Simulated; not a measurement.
# Lattice thermal conductivity of NaCl from first principles

NaCl, cubic, space group Fm3̄m (No. 225), with a = 5.602 Å. PBEsol force constants from the program, at the computed lattice constants; third-order terms from a 3 × 3 × 3 supercell, between atoms up to 5.0 Å apart, 19 × 19 × 19 phonon wavevectors.

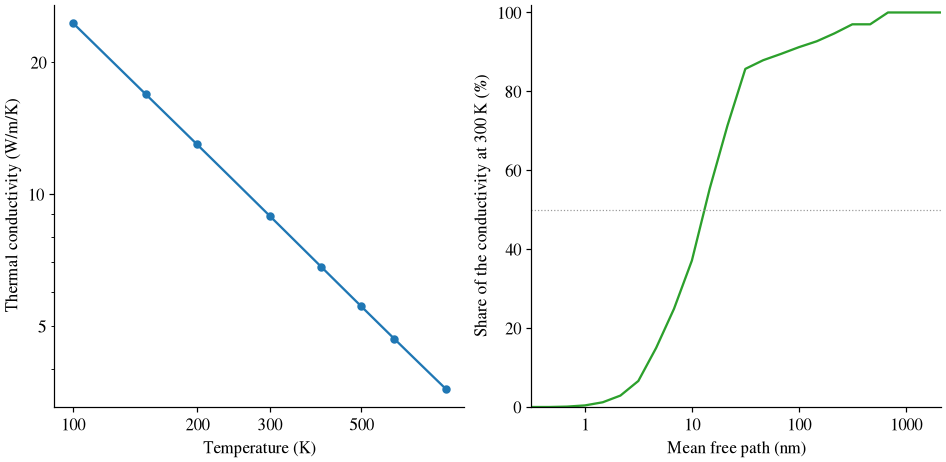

At 300 K the lattice conducts 8.9 W/m/K. From 300 K up the conductivity falls as T to the power −0.93, close to the 1/T that scattering between three phonons gives. In the relaxation-time approximation half of the heat at 300 K is carried by phonons with mean free paths under 13 nm. A film or grain of 10 nm would therefore conduct clearly worse than the bulk. Steps at the longest paths come from the finite mesh of wavevectors. Three-phonon scattering and scattering by natural isotopes are included, solved beyond the relaxation-time approximation. Four-phonon processes, which would lower the values, aren't included, nor are surfaces and defects, which limit real samples at low temperature.

Cost of the run (finite-displacement phonons and thermal conductivity, PBEsol, NaCl, 2 atoms in the unit cell, k-mesh 6×6×6, cutoff 420 eV, q-mesh 6×6×6, third-order supercell 3×3×3, dense mesh 19×19×19): 14 min of wall time on 8 threads of Arm Neoverse V2, shared host.
